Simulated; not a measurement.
# BeS: a jump into a vacancy on the S sites, part 2 of 2

This session takes BeS and sets out to find the energy that an atom of S needs to jump into a neighbouring vacancy.

DFT PBE, scalar-relativistic, plane waves, PAW. The steps go on from the part before.

## 6. Changed: mp_grid.grid [6, 6, 6]

The COD entry's cell or inner coordinates are ideal or old and differ from later refinements, so a difference from it is no clean test against experiment.

Contents of input.yaml:

```yaml
crystal:
  lattice:
    - [0.0, 4.8758378149, -4.8758378149]
    - [4.8758378149, 4.8758378149, 0.0]
    - [4.8758378149, 0.0, -4.8758378149]
  atoms:
    - { symbol: Be, position: [-0.0225361076, 0.5225361278, -0.0225361076] }
    - { symbol: Be, position: [-0.0225361076, 0.0225360875, -0.0225361076] }
    - { symbol: Be, position: [0.5356904337, 0.4906182386, -0.0169269108] }
    - { symbol: Be, position: [0.535690454, -0.0093817814, -0.0169268911] }
    - { symbol: Be, position: [-0.0169269108, 0.4906182386, 0.5356904337] }
    - { symbol: Be, position: [-0.0169268911, -0.0093817814, 0.535690454] }
    - { symbol: Be, position: [0.5037725648, 0.4962274551, 0.5037725648] }
    - { symbol: Be, position: [0.5037725648, -0.0037725846, 0.5037725648] }
    - { symbol: S, position: [0.1282265391, 0.3717734609, 0.1282265391] }
    - { symbol: S, position: [0.6217734609, 0.1249999846, 0.1282265391] }
    - { symbol: S, position: [0.6217734609, 0.6250000154, 0.1282265391] }
    - { symbol: S, position: [0.1282265391, 0.1249999846, 0.6217734609] }
    - { symbol: S, position: [0.1282265391, 0.6250000154, 0.6217734609] }
    - { symbol: S, position: [0.6233867382, 0.1266132618, 0.6233867382] }
    - { symbol: S, position: [0.6233867227, 0.6266132773, 0.6233867227] }
total_charge: 2
basis:
  ecutwfc: 420
kpoints:
  mp_grid: { grid: [6, 6, 6] }
hamiltonian:
  xc: pbe
scf:
  occupations: { method: gaussian, width: 0.05 }
output:
  forces: true
  eigenvalues: true
  stress: true
```

Launch:

```console
$ dft run input.yaml --threads 4 --pin off --max-ram 9216MiB --backend cpu --events-out ev --progress --plain --runs-dir out
```

Log:

```text
Warning: RAYON_NUM_THREADS=4 ignored (pool sized by the plan → 4); use --threads N
Engine: dft, aarch64-unknown-linux-gnu
Pseudopotentials: kind: paw
Pseudopotential: Be, paw, valence charge 2, recommended cutoff 420 eV (normal), Be.paw
Pseudopotential: S, paw, valence charge 6, recommended cutoff 420 eV (normal), S.paw
Functional definition: PBE
  parameter kappa = 0.804
  parameter beta = 0.06672455060314922
  exchange = pbe_x(kappa = kappa, mu = beta*pi^2/3)
  correlation = pbe_c(beta = beta)
Crystal: 15 atoms, lattice volume = 231.834 Å³
Basis set: ecut = 420 eV, 4573 PW (Γ), exchange–correlation on 96×96×96 points (8 copies of the dense FFT grid, shifted against one another)
Bands: 43, of which v1, the nominal top of the filled ones, is band 28 counted from 1 (27 counted from 0)
Symmetry: 4 space group operations
Space group: Imm2 (ITA 44), of the structure as read, at distance tolerance 6.1e-5 Å
k-points: 46 of 216 (time reversal used)
Non-local potential: Be, projectors of the file, l = 0: 2, l = 1: 2, l = 2: 1
Non-local potential: S, projectors of the file, l = 0: 2, l = 1: 2, l = 2: 2
PAW form: soft (Blöchl's): semilocal exchange-correlation on the pseudo side does not see the compensation charge
PAW one-centre angular grid: Be, 110 points (default); XC on 64 Gauss nodes
PAW one-centre angular grid: S, 110 points (default); XC on 64 Gauss nodes
Initial density: superposition of atomic densities (neutral atoms scaled as one to the charged cell's electrons: chi_scale 0, normalization atom), corrected by the library's trained network
Initial wavefunctions: pseudopotential atomic-orbital guess
Functional: x = pbe(κ = 0.804, μ = 0.2195149727645171), c = pbe(β = 0.06672455060314922)
SCF iter   1: F=—  HF=-7076.002375 eV  |F-HF|=—  |Δ(HF+E_count)|=         —  Δρ=2.17e-2  dr2=3.33e0  ethr=1.77e-3  ⟨swp⟩=9.5  Hψ=11333  notcnv=0  defer=132
preconditioner: auto → Resta (q_TF=auto, 2.153 Å⁻¹)  ε∞=3.9  [insulator: Δε(μ)=1.765 eV  Ē_g=10.723 eV  σ=0.050 eV  W_gap=1.00  n_scr=50 (ndim 8)  ℏωp=18.2 eV  f_vac=0.000  D(μ)=0.00/eV (n_scr^D=0)  ε∞_Penn≈3.9]
SCF iter   2: F=—  HF=-7075.079609 eV  |F-HF|=—  |Δ(HF+E_count)|=   9.23e-1  Δρ=8.70e-3  dr2=7.51e-1  ethr=1.77e-3  ⟨swp⟩=2.8  Hψ=3622  notcnv=0  defer=412
SCF iter   3: F=—  HF=-7074.837529 eV  |F-HF|=—  |Δ(HF+E_count)|=   2.42e-1  Δρ=3.03e-3  dr2=7.26e-2  ethr=1.34e-3  ⟨swp⟩=3.2  Hψ=2847  notcnv=0  defer=412
SCF iter   4: F=—  HF=-7074.826512 eV  |F-HF|=—  |Δ(HF+E_count)|=   1.10e-2  Δρ=9.12e-4  dr2=4.39e-3  ethr=1.30e-4  ⟨swp⟩=3.1  Hψ=3251  notcnv=0  defer=152
automatic band count: iteration 4 solves 37 bands in place of 43: the levels show a gap, and the empty bands left out lie too high to hold charge; the band table lists the bands solved (type scf.n_extra_bands for more)
SCF iter   5: F=—  HF=-7074.827711 eV  |F-HF|=—  |Δ(HF+E_count)|=   1.20e-3  Δρ=3.61e-4  dr2=5.81e-4  ethr=7.83e-6  ⟨swp⟩=2.0  Hψ=2602  notcnv=0  defer=106
automatic band count: iteration 5 solves 36 bands in place of 37: the levels show a gap, and the empty bands left out lie too high to hold charge; the band table lists the bands solved (type scf.n_extra_bands for more)
SCF iter   6: F=—  HF=-7074.828106 eV  |F-HF|=—  |Δ(HF+E_count)|=   3.95e-4  Δρ=7.70e-5  dr2=1.89e-5  ethr=1.04e-6  ⟨swp⟩=2.0  Hψ=2562  notcnv=0  defer=106
SCF iter   7: F=—  HF=-7074.828014 eV  |F-HF|=—  |Δ(HF+E_count)|=   9.22e-5  Δρ=1.86e-5  dr2=1.45e-6  ethr=3.38e-8  ⟨swp⟩=2.0  Hψ=2539  notcnv=0  defer=106
SCF iter   8: F=—  HF=-7074.828016 eV  |F-HF|=—  |Δ(HF+E_count)|=   1.48e-6  Δρ=5.83e-6  dr2=1.56e-7  ethr=2.59e-9  ⟨swp⟩=2.0  Hψ=2516  notcnv=0  defer=106
SCF iter   9: F=-7074.828016 eV  HF=-7074.828016 eV  |F-HF|=4.68e-9  |Δ(HF+E_count)|=   1.22e-7  Δρ=1.58e-6  dr2=8.66e-9  ethr=1.79e-10  ⟨swp⟩=12.1  Hψ=8084  notcnv=0
SCF 1 converged in 9 iterations: F = -7074.828016 eV  dr2 = 8.66e-9
SCF converged after 9 iterations
Free energy (F): -7074.828016 eV
Harris-Foulkes:  -7074.828016 eV  (|F-HF|=4.68e-9)
Internal energy: -7074.828016 eV  (E = F + TS)
E sigma→0 (E₀):  -7074.828016 eV
Fermi energy:    5.408334 eV
--- Per-component energies (eV) ---
  E_band       = -44.804696
  E_kinetic    = 893.349801
  E_local      = -1129.066736  (includes V_loc(G=0)·N_el)
  E_nonlocal   = 236.135468
  E_hartree    = 378.566988
  E_xc         = -820.484462
  E_vxc        = -755.685925  (∫ρ·V_xc dr)
  E_paw        = -4679.249782  (= ΣΔE_a)
  E_vpaw       = -46.671309  (= ΣTr[D̂ρ^β])
  E_aug_tail   = 0.000007  (compensation charges beyond the density's cutoff)
  E_ewald      = -1954.079299
  E_smearing   = -0.000000  (= −TS)
  E_closure    = -0.000000  (closes the sum)
  E_deformation_potential = 23.486341  (in the stress; not in F)
  Σ components = -7074.828016   (vs F -7074.828016, Δ=0.00e0)
--- Forces (eV/Å), atoms counted from 1 ---
  atom   1  Be     0.00000000    -0.00000000    16.69611338
  atom   2  Be    -0.00000000     0.00000000     0.64582466
  atom   3  Be    -0.04064270    -0.18941138     0.03297297
  atom   4  Be     0.18941138     0.04064270     0.03297297
  atom   5  Be    -0.18941138    -0.04064270     0.03297297
  atom   6  Be     0.04064270     0.18941138     0.03297297
  atom   7  Be     0.00000000    -0.00000000     0.08574036
  atom   8  Be     0.00000000     0.00000000    -0.14071382
  atom   9  S      0.00000000    -0.00000000   -17.92932938
  atom  10  S     -0.45921086     0.45921086    -1.27895798
  atom  11  S      0.77803051    -0.77803051     1.37557701
  atom  12  S      0.45921086    -0.45921086    -1.27895798
  atom  13  S     -0.77803051     0.77803051     1.37557701
  atom  14  S      0.00280545     0.00280545     0.15860884
  atom  15  S     -0.00280545    -0.00280545     0.15860884
  max |Σ_I F_I| component: 1.72e-5 eV/Å
--- Stress (GPa, compression-positive) ---
        3.531515      -2.091482       0.000000
       -2.091482       3.531515      -0.000000
        0.000000      -0.000000      25.830053
  P = ⅓ Tr σ = 10.9644 GPa (109.644 kbar)
--- Band table (eV; the first three rows and the last of 46) ---
  k-point 0: bands = ["-9.1752", "-8.0101", "-7.9623", "-7.5437", "-7.5414", "-7.3927", "-6.7265", "-1.4858", "-1.2411", "-1.0096", "-0.7173", "-0.3313", "-0.2118", "0.7042", "1.5421", "1.6590", "1.7054", "2.0717", "2.1653", "2.4229", "2.6665", "2.8181", "2.9377", "3.0568", "3.5813", "3.7933", "4.0002", "4.7269", "5.9889", "7.0629", "7.9038", "8.9860", "9.0925", "9.2143", "9.3207", "9.5786"]
  k-point 1: bands = ["-9.1114", "-8.0766", "-7.9490", "-7.5782", "-7.5465", "-7.4442", "-6.7086", "-1.2957", "-1.1663", "-0.9056", "-0.5749", "-0.2520", "-0.2502", "0.7853", "1.3756", "1.5984", "1.7136", "1.9051", "2.1266", "2.4413", "2.5679", "2.6222", "2.8959", "2.9652", "3.3682", "3.7308", "3.8779", "4.5912", "6.2839", "7.0786", "8.1161", "8.9173", "9.0143", "9.2079", "9.3975", "9.5835"]
  k-point 2: bands = ["-8.9339", "-8.2885", "-7.9056", "-7.6360", "-7.5520", "-7.5382", "-6.6807", "-1.0083", "-0.8927", "-0.6571", "-0.2850", "-0.1909", "0.0436", "0.7398", "1.1845", "1.3906", "1.4248", "1.8184", "1.9767", "2.1347", "2.1626", "2.3979", "2.6291", "2.9842", "3.3749", "3.6147", "3.7322", "4.4741", "6.4782", "6.9547", "8.4778", "8.6356", "8.9344", "9.2217", "9.3683", "9.5214"]
  k-point 45: bands = ["-8.6770", "-8.2110", "-8.0899", "-8.0674", "-7.5690", "-7.3500", "-6.7212", "-0.6947", "-0.6575", "0.0499", "0.1022", "0.2815", "0.4865", "0.6573", "0.8927", "1.0647", "1.1607", "1.2876", "1.4745", "1.4893", "2.2856", "2.3774", "2.7401", "2.8187", "2.8821", "3.0497", "3.4155", "4.6898", "6.1912", "6.5528", "8.8208", "8.9966", "9.0336", "9.0990", "9.3216", "10.0814"]
```

Run time: 11 s. Hardware: 4 threads of Arm Neoverse V1, shared host; peak memory 0.71 GiB.

| run | ending | energy change | pressure (GPa) | gap (eV) | force (eV/Å) | cycles | time |
| --- | --- | --- | --- | --- | --- | --- | --- |
| step 5 | converged | 0 | 11.0 | 1.16 | 17.93 | 9 | 4.2 s |
| variant | converged | -0.1 meV/atom | 11.0 | 1.16 | 17.93 | 9 | 11 s |

Changing the k-point mesh hardly moves the energy: -0.1 meV/atom. Cost: 11 s against 4.2 s.

## 7. The nudged elastic band

The two relaxed ends go in as crystal.atoms and final_atoms; 3 inner images and the ends make 5 in all. The order of the saddle is not checked (order_check: false).

Contents of input.yaml:

```yaml
crystal:
  lattice:
    - [0.0, 4.8758378149, -4.8758378149]
    - [4.8758378149, 4.8758378149, 0.0]
    - [4.8758378149, 0.0, -4.8758378149]
  atoms:
    - { symbol: Be, position: [-0.0225361177, 0.5676083531, -0.0225361177] }
    - { symbol: Be, position: [-0.0225361177, -0.0225361177, -0.0225361177] }
    - { symbol: Be, position: [0.5037725747, 0.5037725747, -0.0113177241] }
    - { symbol: Be, position: [0.5676083531, -0.0225361177, -0.0225361177] }
    - { symbol: Be, position: [-0.0113177241, 0.5037725747, 0.5037725747] }
    - { symbol: Be, position: [-0.0225361177, -0.0225361177, 0.5676083531] }
    - { symbol: Be, position: [0.5037725747, 0.5037725747, 0.5037725747] }
    - { symbol: Be, position: [0.5037725747, -0.0113177241, 0.5037725747] }
    - { symbol: S, position: [0.1282265237, 0.6217734763, 0.1282265237] }
    - { symbol: S, position: [0.6217734763, 0.1282265237, 0.1282265237] }
    - { symbol: S, position: [0.6217734763, 0.6217734763, 0.1282265237] }
    - { symbol: S, position: [0.1282265237, 0.1282265237, 0.6217734763] }
    - { symbol: S, position: [0.1282265237, 0.6217734763, 0.6217734763] }
    - { symbol: S, position: [0.6217734763, 0.1282265237, 0.6217734763] }
    - { symbol: S, position: [0.625, 0.625, 0.625] }
total_charge: 2
basis:
  ecutwfc: 420
kpoints:
  mp_grid: { grid: [4, 4, 4] }
hamiltonian:
  xc: pbe
scf:
  occupations: { method: gaussian, width: 0.05 }
output:
  forces: true
neb:
  images: 3
  f_tol: 0.05
  max_iterations: 60
  order_check: false
  final_atoms:
    - { symbol: Be, position: [-0.0225360976, 0.4774639024, -0.0225360976] }
    - { symbol: Be, position: [-0.0225360976, 0.0676082927, -0.0225360976] }
    - { symbol: Be, position: [0.5676082927, 0.4774639024, -0.0225360976] }
    - { symbol: Be, position: [0.5037725548, 0.0037725548, -0.0113176645] }
    - { symbol: Be, position: [-0.0225360976, 0.4774639024, 0.5676082927] }
    - { symbol: Be, position: [-0.0113176645, 0.0037725548, 0.5037725548] }
    - { symbol: Be, position: [0.5037725548, 0.4886823355, 0.5037725548] }
    - { symbol: Be, position: [0.5037725548, 0.0037725548, 0.5037725548] }
    - { symbol: S, position: [0.1282265545, 0.1217734455, 0.1282265545] }
    - { symbol: S, position: [0.6217734455, 0.1217734455, 0.1282265545] }
    - { symbol: S, position: [0.6217734455, 0.6282265545, 0.1282265545] }
    - { symbol: S, position: [0.1282265545, 0.1217734455, 0.6217734455] }
    - { symbol: S, position: [0.1282265545, 0.6282265545, 0.6217734455] }
    - { symbol: S, position: [0.625, 0.125, 0.625] }
    - { symbol: S, position: [0.6217734455, 0.6282265545, 0.6217734455] }
  climbing: false
```

Launch:

```console
$ dft run input.yaml --threads 4 --pin off --max-ram 9216MiB --backend cpu --events-out ev --progress --plain --runs-dir out
```

Log, cut to the lines that bear on the results:

```text
Warning: neb: disabling space-group detection — the band's intermediate images generally break the endpoint symmetry, so no spatial operation reduces the k-mesh or symmetrises the density, except that a semilocal band can use its path's symmetry ahead of convergence; time reversal is [...]
Warning: RAYON_NUM_THREADS=4 ignored (pool sized by the plan → 4); use --threads N
[...]
[... 4 set-up lines as earlier in the session ...]
[...]
parallel-image band execution: 3 concurrent image workers
NEB image 0
Crystal: 15 atoms, lattice volume = 231.834 Å³
Basis set: ecut = 420 eV, 4573 PW (Γ), exchange–correlation on 96×96×96 points (8 copies of the dense FFT grid, shifted against one another)
Bands: 43, of which v1, the nominal top of the filled ones, is band 28 counted from 1 (27 counted from 0)
Symmetry: 1 space group operations
k-points: 36 of 64 (time reversal used)
[...]
SCF iter   1: F=—  HF=-7081.833532 eV  |F-HF|=—  |Δ(HF+E_count)|=         —  Δρ=1.97e-2  dr2=2.19e0  ethr=1.77e-3  ⟨swp⟩=8.6  Hψ=8630  notcnv=0  defer=110
[...]
NSCF: frozen V_eff on 36 k-points
NEB image 4
[...]
NSCF: frozen V_eff on 36 k-points
NEB end point (image 0): max|allowed force component| = 7.527e-4 eV/Å (the criterion of neb.relax_end_points is 1.000e-2)
NEB end point (image 4): max|allowed force component| = 7.495e-4 eV/Å (the criterion of neb.relax_end_points is 1.000e-2)
NEB image 1
[...]
NEB image 2
[...]
NEB image 3
[...]
NEB iter   1: max|band force component| = 1.793e1 eV/Å  barrier→ = 6.2300 eV  barrier← = 6.2300 eV  Δτ_max = 0.1926 Å  (43 SCF iters)
NEB image 1
[...]
NEB image 2
[...]
SCF iter   7: F=—  HF=-7077.290609 eV  |F-HF|=—  |Δ(HF+E_count)|=   2.22e-6  Δρ=8.16e-6  dr2=2.50e-7  ethr=7.19e-9  ⟨swp⟩=2.0  Hψ=1961  notcnv=0  defer=282
```

## 8. The output, continued: band between the two ends

Output, continued, cut to the lines that bear on the results:

```text
SCF iter   8: F=-7077.290609 eV  HF=-7077.290609 eV  |F-HF|=2.54e-9  |Δ(HF+E_count)|=   1.79e-7  Δρ=2.02e-6  dr2=2.15e-8  ethr=1.79e-10  ⟨swp⟩=4.0  Hψ=4716  notcnv=0
[...]
NEB image 3
[...]
NEB iter   2: max|band force component| = 9.472e0 eV/Å  barrier→ = 3.7663 eV  barrier← = 3.7663 eV  Δτ_max = 0.2000 Å  (24 SCF iters)
[...]
NEB iter   7: max|band force component| = 2.268e-1 eV/Å  barrier→ = 2.1076 eV  barrier← = 2.1076 eV  Δτ_max = 0.0233 Å  (13 SCF iters)
[...]
NEB iter   8: max|band force component| = 4.182e-2 eV/Å  barrier→ = 2.1032 eV  barrier← = 2.1032 eV  Δτ_max = 0.0000 Å  (16 SCF iters)
SCF converged after 6 iterations
Free energy (F): -7078.953782 eV
[...]
E sigma→0 (E₀):  -7078.953782 eV
Fermi energy:    5.317991 eV
[...]
--- Forces (eV/Å), atoms counted from 1 ---
  atom   1  Be     0.00000007    -0.00000004     0.03062185
[...]
    - { symbol: Be, position: [-0.0020209870252966278, 0.4619308147324578, 0.5080378803092856] }
    - { symbol: Be, position: [-0.0020209924955347236, 0.03205227994769383, 0.5080378984956413] }
    - { symbol: Be, position: [0.48650929768522716, 0.5134907010306837, 0.4865093078177973] }
    - { symbol: Be, position: [0.5356675915292869, -0.03566759483022741, 0.5356675958210578] }
    - { symbol: S, position: [0.14753034811488402, 0.35246965132849417, 0.14753035903439826] }
    - { symbol: S, position: [0.6571949262672208, 0.09106765100943759, 0.16066976954347914] }
    - { symbol: S, position: [0.5723078704857657, 0.6576789468777912, 0.11233422515421287] }
    - { symbol: S, position: [0.1606697656927689, 0.09106765656296095, 0.6571949263038418] }
    - { symbol: S, position: [0.11233422020916284, 0.6576789584483695, 0.5723078616367226] }
    - { symbol: S, position: [0.6288187694401879, 0.1419129618110171, 0.6288187737901312] }
    - { symbol: S, position: [0.6288187726266549, 0.6004494904467353, 0.628818775990227] }
```

It took 3.8 min on 4 threads of Arm Neoverse V1, shared host; peak memory 1.5 GiB.

## 9. The path

By iteration (highest image above the first end):

| iteration | largest band force (eV/Å) | highest image (eV) |
| --- | --- | --- |
| 1 | 17.929 | 6.230 |
| 2 | 9.472 | 3.766 |
| 3 | 3.926 | 2.599 |
| 4 | 1.905 | 2.236 |
| 5 | 0.557 | 2.158 |
| 6 | 0.343 | 2.113 |
| 7 | 0.227 | 2.108 |
| 8 | 0.042 | 2.103 |

The final band; the path length counts the moves of all atoms, and energies start from image 0:

| image | path (Å) | energy (eV) | atom 9: x, y, z (Å) |
| --- | --- | --- | --- |
| 0 | 0.000 | 0.000 | 3.66, 3.66, -1.25 |
| 1 | 1.134 | 0.806 | 3.11, 3.11, -1.29 |
| 2 | 2.267 | 2.103 | 2.44, 2.44, -1.44 |
| 3 | 3.401 | 0.806 | 1.76, 1.76, -1.29 |
| 4 | 4.534 | 0.000 | 1.22, 1.22, -1.25 |

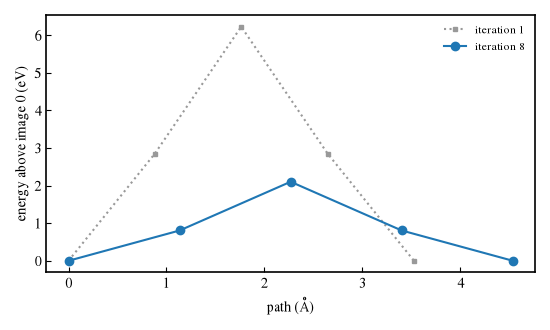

Energy along the first and the last band; lines join the images.

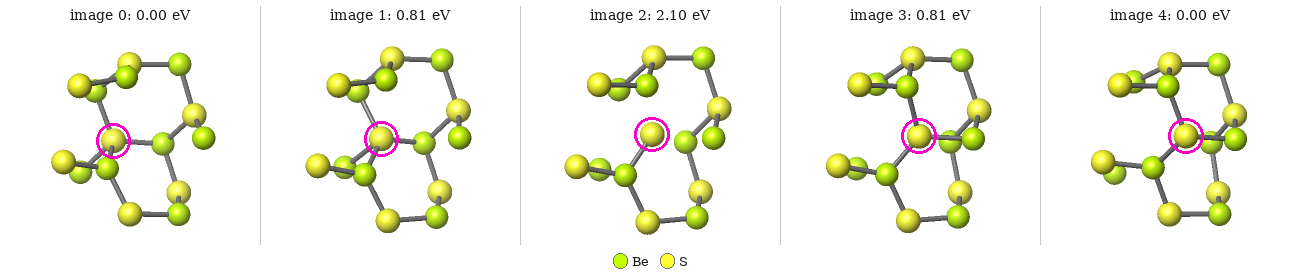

Images of the last band. Atom 9 is ringed. Each atom of the cell is drawn once, at one copy chosen for all pictures, so bonds across the cell's faces may be missing.

The highest image, positions (Å) and true forces (eV/Å):

```xyz
15
Lattice="0.000 4.876 -4.876 4.876 4.876 0.000 4.876 0.000 -4.876" Properties=species:S:1:pos:R:3:forces:R:3 pbc="T T T" image=2
Be    2.438    2.438    0.583    0.000    0.000    0.031
Be    0.000    0.000    0.069    0.000    0.000   -0.031
Be    2.242    4.729   -2.467    0.005   -0.007    0.005
Be    0.146    2.633   -2.467    0.007   -0.005    0.005
Be    4.729    2.242   -2.467   -0.007    0.005    0.005
Be    2.633    0.146   -2.467   -0.005    0.007    0.005
Be    4.876    4.876   -4.744    0.000    0.000    0.004
Be    2.438    2.438   -5.224    0.000    0.000    0.010
S     2.438    2.438   -1.439    0.000    0.000   -0.042
S     1.227    3.648   -3.988   -0.020    0.020   -0.002
S     3.754    5.997   -3.338    0.002   -0.002    0.000
S     3.648    1.227   -3.988    0.020   -0.020   -0.002
S     5.997    3.754   -3.338   -0.002    0.002    0.000
S     3.758    3.758   -6.132    0.000    0.000    0.008
S     5.994    5.994   -6.132    0.000    0.000    0.008
```

## 10. What came out

The summary covers parts 1 to 2.

| quantity | value |
| --- | --- |
| straight-line midpoint, unrelaxed | 6.23 eV |
| highest image above the first end | 2.103 eV |
| above the second end | 2.103 eV |
| second end above the first | 0.000 eV |
| iterations | 8 |
| step 6, run with mp_grid.grid [6, 6, 6] (against step 5) | -0.1 meV/atom |

The barrier reads 2.10 eV, 81 times kT at 300 K; it still moved by 0.004 eV in the last iteration, at the loose tolerance of 0.05 eV/Å. No image climbed, so the top can lie between images and the barrier can read too low. Both ends have the same energy, as equivalent structures must. That the top is a first-order saddle was not checked. A cell of 15 atoms lets the vacancy feel its images, and no correction for its charge of +2 is applied. Where forces pass 15 eV/Å atoms stand far too close, the PAW spheres overlap strongly and those numbers are rough.
